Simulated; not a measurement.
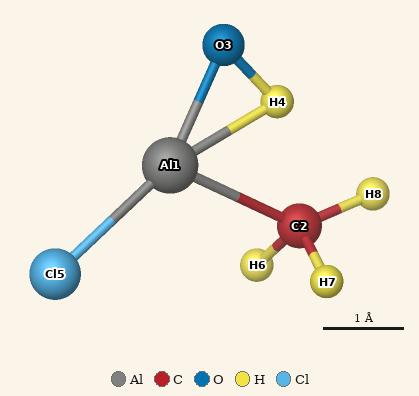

Fig. 1: The input geometry (ball-and-stick view, seen at a tilt; atoms are numbered from 1 in the order of the input). Sticks mark near contacts. Bond lengths as drawn: Al–C 2.05 Å, Al–Cl 2.07 Å, Al–H 1.68 Å, Al–O 1.66 Å, C–H 1.09 to 1.11 Å and H–O 1.08 Å.

# CH4AlClO: geometry relaxation (part 1 of 2)

CH4AlClO, computed with RKS PBE0-D4/def2-TZVP.

The geometry is a transition state displaced along its imaginary mode. The reaction was set up to form C2–H4 and to break Al1–C2 and O3–H4 (atoms counted from 1 in the order of the input); sticks are drawn by distance alone. Figures and captions count atoms from 1; the log counts them from 0 in places.

## The input
```yaml
crystal:
  periodic: [false, false, false]
  atoms:
    - {symbol: Al, position_ang: [-0.735757, 0.928448, -0.110178]}
    - {symbol: C, position_ang: [0.582590, -0.604383, 0.203956]}
    - {symbol: O, position_ang: [-1.243531, 0.148355, -1.481846]}
    - {symbol: H, position_ang: [-0.467710, -0.455267, -1.025829]}
    - {symbol: Cl, position_ang: [-0.733863, 2.451521, 1.289716]}
    - {symbol: H, position_ang: [0.251170, -0.887804, 1.198566]}
    - {symbol: H, position_ang: [1.500430, -0.025269, 0.220614]}
    - {symbol: H, position_ang: [0.846572, -1.555601, -0.294898]}
basis:
  gaussian: {orbitals: def2-TZVP}
hamiltonian: {xc: pbe0, dispersion: d4}
relax: {f_tol: 0.005, max_steps: 200}
```

Launched with:
```bash
dft run in.yaml --threads 4 --pin off --events-out ev --progress --plain --max-ram 9574MiB
```

## What the program printed
```
Functional definition: PBE0
  name "PBE0"
  cite "Adamo & Barone, J. Chem. Phys. 110, 6158 (1999) doi:10.1063/1.478522"
  cite "Perdew, Burke & Ernzerhof, Phys. Rev. Lett. 77, 3865 (1996) doi:10.1103/PhysRevLett.77.3865"
  parent pbe
  parameter a = 0.25
  parameter kappa = 0.804
  parameter beta = 0.06672455060314922
  exchange = (1 - a)*pbe_x(kappa = kappa, mu = beta*pi^2/3) + a*exact_x
  correlation = pbe_c(beta = beta)
1054 factors; their error is unknown
mean field evaluation 1: about -22251.4464 eV, gradient 7.3e1 eV
mean field evaluation 2: about -22221.5912 eV, gradient 1.3e2 eV
mean field evaluation 4: about -22261.4915 eV, gradient 8.6e0 eV
mean field evaluation 8: about -22261.6565 eV, gradient 1.5e-1 eV
mean field evaluation 16: about -22261.7057 eV, gradient 2.1e-4 eV
mean field -22261.70570399 eV, -818.1025950954 hartree, gradient 4.5e-5 eV, S^2 0.000000; 0 other end points of the search recorded, 0 dependent functions left out
the calculation of the forces begins
reference -22261.70573351 eV, -818.1025961804 hartree; 24, 24 occupied and 136, 136 virtual orbitals, 1054 factors
relax step   1: F+E_penalty+E_count = -22261.82982193 eV  Δ(F+E_penalty+E_count) = +0.000e0 eV  max|allowed force component| = 2.033e0 eV/Å  Δτ_max = 0.0000 Å  (28 SCF iters, accepted)
these checks for a lower state are left out or cut short: starts, cluster_reference, orbital_swaps, neighbouring_geometries, increment
1054 factors; their error is unknown
mean field -22262.40658945 eV, -818.1283521611 hartree, gradient 9.6e-6 eV, S^2 0.000000; 0 other end points of the search recorded, 0 dependent functions left out
the calculation of the forces begins
reference -22262.40661914 eV, -818.1283532523 hartree; 24, 24 occupied and 136, 136 virtual orbitals, 1054 factors
relax step   2: F+E_penalty+E_count = -22262.52988695 eV  Δ(F+E_penalty+E_count) = -7.001e-1 eV  max|allowed force component| = 2.305e0 eV/Å  Δτ_max = 0.1944 Å  (37 SCF iters, accepted)
these checks for a lower state are left out or cut short: starts, cluster_reference, orbital_swaps, neighbouring_geometries, increment
1054 factors; their error is unknown
mean field evaluation 32: about -22263.0188 eV, gradient 9.6e-6 eV
mean field -22263.01877261 eV, -818.1508494775 hartree, gradient 9.6e-6 eV, S^2 0.000000; 0 other end points of the search recorded, 0 dependent functions left out
the calculation of the forces begins
reference -22263.01880226 eV, -818.1508505670 hartree; 24, 24 occupied and 136, 136 virtual orbitals, 1054 factors
relax step   3: F+E_penalty+E_count = -22263.14132163 eV  Δ(F+E_penalty+E_count) = -6.114e-1 eV  max|allowed force component| = 1.563e0 eV/Å  Δτ_max = 0.1946 Å  (30 SCF iters, accepted)
these checks for a lower state are left out or cut short: starts, cluster_reference, orbital_swaps, neighbouring_geometries, increment
1054 factors; their error is unknown
mean field -22263.37665973 eV, -818.1640015865 hartree, gradient 2.7e-5 eV, S^2 0.000000; 0 other end points of the search recorded, 0 dependent functions left out
the calculation of the forces begins
reference -22263.37668964 eV, -818.1640026857 hartree; 24, 24 occupied and 136, 136 virtual orbitals, 1054 factors
relax step   4: F+E_penalty+E_count = -22263.49860401 eV  Δ(F+E_penalty+E_count) = -3.573e-1 eV  max|allowed force component| = 9.227e-1 eV/Å  Δτ_max = 0.1947 Å  (29 SCF iters, accepted)
these checks for a lower state are left out or cut short: starts, cluster_reference, orbital_swaps, neighbouring_geometries, increment
1054 factors; their error is unknown
mean field -22263.59890834 eV, -818.1721690723 hartree, gradient 2.6e-5 eV, S^2 0.000000; 0 other end points of the search recorded, 0 dependent functions left out
the calculation of the forces begins
reference -22263.59893848 eV, -818.1721701797 hartree; 24, 24 occupied and 136, 136 virtual orbitals, 1054 factors
relax step   5: F+E_penalty+E_count = -22263.72065526 eV  Δ(F+E_penalty+E_count) = -2.221e-1 eV  max|allowed force component| = 6.673e-1 eV/Å  Δτ_max = 0.2000 Å  (28 SCF iters, accepted)
these checks for a lower state are left out or cut short: starts, cluster_reference, orbital_swaps, neighbouring_geometries, increment
1054 factors; their error is unknown
mean field -22263.74230678 eV, -818.1774388677 hartree, gradient 7.9e-6 eV, S^2 0.000000; 0 other end points of the search recorded, 0 dependent functions left out
the calculation of the forces begins
reference -22263.74233705 eV, -818.1774399801 hartree; 24, 24 occupied and 136, 136 virtual orbitals, 1054 factors
relax step   6: F+E_penalty+E_count = -22263.86421491 eV  Δ(F+E_penalty+E_count) = -1.436e-1 eV  max|allowed force component| = 5.513e-1 eV/Å  Δτ_max = 0.2000 Å  (29 SCF iters, accepted)
these checks for a lower state are left out or cut short: starts, cluster_reference, orbital_swaps, neighbouring_geometries, increment
1054 factors; their error is unknown
mean field -22263.81745932 eV, -818.1802006726 hartree, gradient 1.9e-5 eV, S^2 0.000000; 0 other end points of the search recorded, 0 dependent functions left out
the calculation of the forces begins
reference -22263.81748985 eV, -818.1802017943 hartree; 24, 24 occupied and 136, 136 virtual orbitals, 1054 factors
relax step   7: F+E_penalty+E_count = -22263.93960040 eV  Δ(F+E_penalty+E_count) = -7.539e-2 eV  max|allowed force component| = 4.651e-1 eV/Å  Δτ_max = 0.2000 Å  (30 SCF iters, accepted)
these checks for a lower state are left out or cut short: starts, cluster_reference, orbital_swaps, neighbouring_geometries, increment
1054 factors; their error is unknown
mean field evaluation 64: about -22263.7680 eV, gradient 1.3e-3 eV
mean field -22263.81776801 eV, -818.1802120168 hartree, gradient 1.1e-5 eV, S^2 0.000000; 0 other end points of the search recorded, 0 dependent functions left out
the calculation of the forces begins
reference -22263.81779875 eV, -818.1802131464 hartree; 24, 24 occupied and 136, 136 virtual orbitals, 1054 factors
relax step   8: F+E_penalty+E_count = -22263.94061680 eV  Δ(F+E_penalty+E_count) = -1.016e-3 eV  max|allowed force component| = 5.109e-1 eV/Å  Δτ_max = 0.2000 Å  (36 SCF iters, accepted)
these checks for a lower state are left out or cut short: starts, cluster_reference, orbital_swaps, neighbouring_geometries, increment
1054 factors; their error is unknown
mean field -22263.86205828 eV, -818.1818396540 hartree, gradient 1.8e-5 eV, S^2 0.000000; 0 other end points of the search recorded, 0 dependent functions left out
the calculation of the forces begins
reference -22263.86208910 eV, -818.1818407868 hartree; 24, 24 occupied and 136, 136 virtual orbitals, 1054 factors
relax step   9: F+E_penalty+E_count = -22263.98477118 eV  Δ(F+E_penalty+E_count) = -4.415e-2 eV  max|allowed force component| = 1.174e-1 eV/Å  Δτ_max = 0.0900 Å  (30 SCF iters, accepted)
these checks for a lower state are left out or cut short: starts, cluster_reference, orbital_swaps, neighbouring_geometries, increment
1054 factors; their error is unknown
mean field -22263.86333298 eV, -818.1818864985 hartree, gradient 1.0e-5 eV, S^2 0.000000; 0 other end points of the search recorded, 0 dependent functions left out
the calculation of the forces begins
reference -22263.86336378 eV, -818.1818876305 hartree; 24, 24 occupied and 136, 136 virtual orbitals, 1054 factors
relax step  10: F+E_penalty+E_count = -22263.98601748 eV  Δ(F+E_penalty+E_count) = -1.246e-3 eV  max|allowed force component| = 1.271e-2 eV/Å  Δτ_max = 0.0193 Å  (31 SCF iters, accepted)
these checks for a lower state are left out or cut short: starts, cluster_reference, orbital_swaps, neighbouring_geometries, increment
1054 factors; their error is unknown
mean field -22263.86345125 eV, -818.1818908449 hartree, gradient 1.0e-5 eV, S^2 0.000000; 0 other end points of the search recorded, 0 dependent functions left out
the calculation of the forces begins
reference -22263.86348205 eV, -818.1818919767 hartree; 24, 24 occupied and 136, 136 virtual orbitals, 1054 factors
relax step  11: F+E_penalty+E_count = -22263.98617869 eV  Δ(F+E_penalty+E_count) = -1.612e-4 eV  max|allowed force component| = 1.364e-2 eV/Å  Δτ_max = 0.0095 Å  (31 SCF iters, accepted)
these checks for a lower state are left out or cut short: starts, cluster_reference, orbital_swaps, neighbouring_geometries, increment
1054 factors; their error is unknown
mean field evaluation 96: about -22263.8635 eV, gradient 1.0e-5 eV
mean field -22263.86348262 eV, -818.1818919976 hartree, gradient 1.0e-5 eV, S^2 0.000000; 0 other end points of the search recorded, 0 dependent functions left out
the calculation of the forces begins
reference -22263.86351342 eV, -818.1818931295 hartree; 24, 24 occupied and 136, 136 virtual orbitals, 1054 factors
relax step  12: F+E_penalty+E_count = -22263.98620932 eV  Δ(F+E_penalty+E_count) = -3.063e-5 eV  max|allowed force component| = 1.880e-3 eV/Å  Δτ_max = 0.0045 Å  (31 SCF iters, accepted)
```

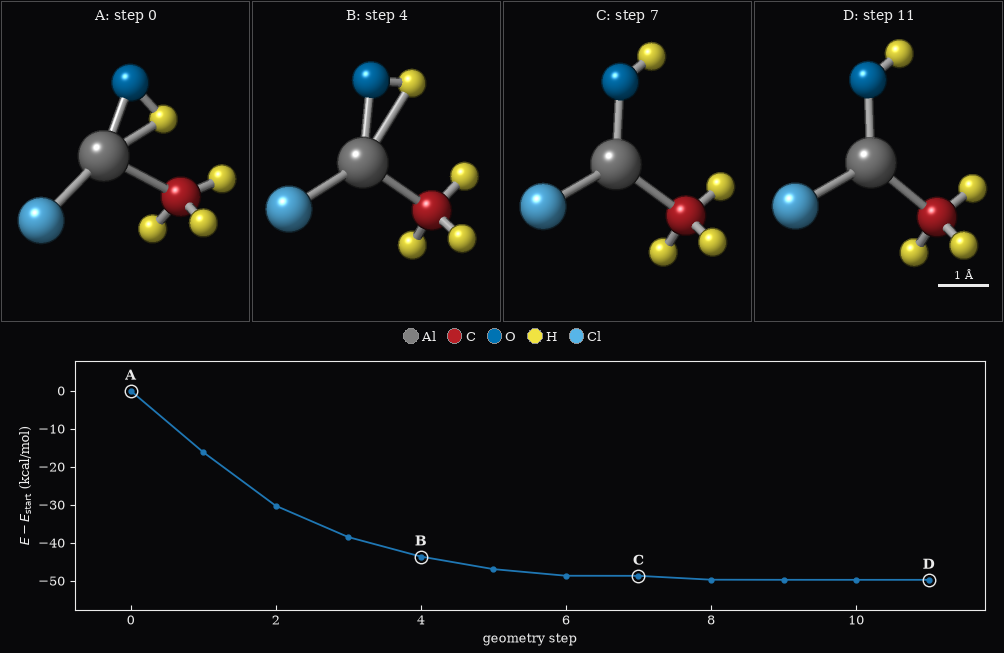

Fig. 2: Frames of the relaxation (ball-and-stick view, seen at a tilt) above the curves, on which the letters mark them (the first geometry is step 0 here and step 1 in the log).

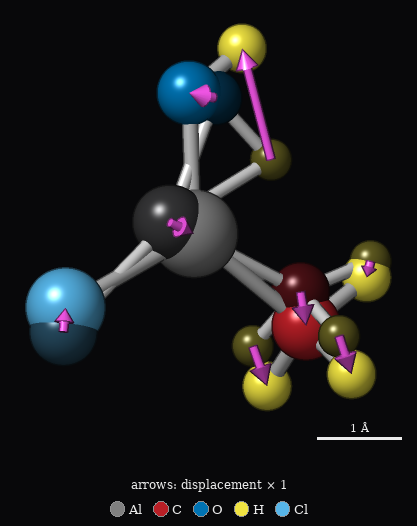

Fig. 3: Start (faint) and end (solid) with the displacements as pink arrows, at true length (ball-and-stick view, seen at a tilt). The two geometries are laid on each other by the best rigid fit. H4 moves most after the best rigid fit: 1.39 Å. Largest moves by element: H 1.39 Å, C 0.42 Å, O 0.38 Å, Al 0.38 Å, Cl 0.30 Å. Distances before and after: Al1–H4 1.681 → 2.357 Å, O3–H4 1.084 → 0.955 Å, Al1–C2 2.046 → 1.936 Å, Al1–O3 1.658 → 1.690 Å. Bonds break: Al1–H4 (1.68 → 2.36 Å). Among the angles that change: Al1–O3–H4 72.2° → 123.6°, O3–Al1–Cl5 155.1° → 114.6°, C2–Al1–O3 88.4° → 125.3°. After 11 geometry steps the energy has fallen by 49.7 kcal/mol. The largest force component goes from 2 to 0.0019 eV/Å. (Atoms are counted from 1 in the order of the input.)

Time and hardware: the PBE0-D4/def2-TZVP run behind this (8 atoms in its input) took 29 s (wall time) on 4 threads of Arm Neoverse V1. The host was shared, and the program was a development build.
